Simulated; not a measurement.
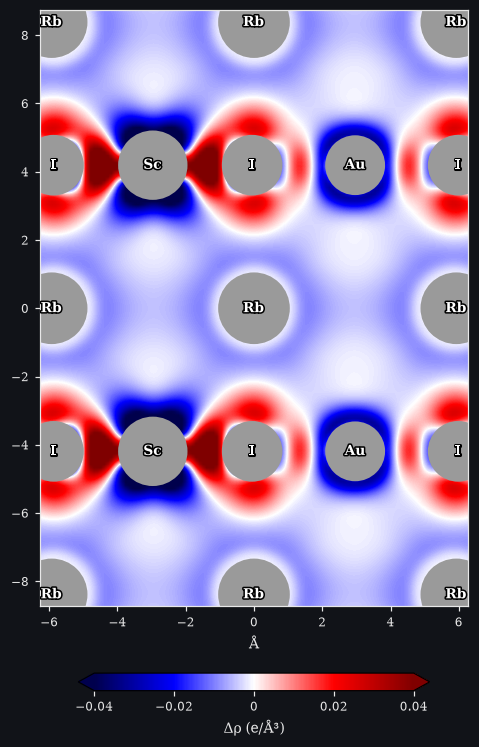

*Rb2ScAuI6. Density of the crystal less the sum of free-atom densities: a map on the (011) plane of the conventional cell, with grey discs over the atomic cores. Cores are masked to 1.0 Å (Rb), 1.0 Å (Sc), 0.9 Å (Au) and 0.9 Å (I).*

Space group Fm-3m. The cell comes from a database of computed structures, not from a measurement.

Computed with DFT r2SCAN, scalar-relativistic, plane waves, PAW.

Core electrons are frozen (PAW), so the fields are smoothed inside the atomic spheres.

**Where does charge go when the atoms form this crystal?**

I–Sc (2.91 Å): Δρ is +0.06 e/Å³ at the midpoint.
- Au–I (3.02 Å): Δρ is +0.015 e/Å³ at the midpoint, so little or no bond charge builds up halfway.
- Over the whole cell, outside the masked cores, the largest gain, 0.07 e/Å³, lies 1.4 Å from an iodine nucleus and 1.5 Å from a scandium one, and the largest loss lies at the edge of the masked core of Sc.
- In all about 0.16 e an atom is rearranged against the free atoms.
- Bader charges: Rb +0.89, Sc +1.78, Au +0.21 and I −0.63 e.

The run took 90 s on 2 threads of Arm Neoverse N1 (shared host), peak memory 2 GiB.
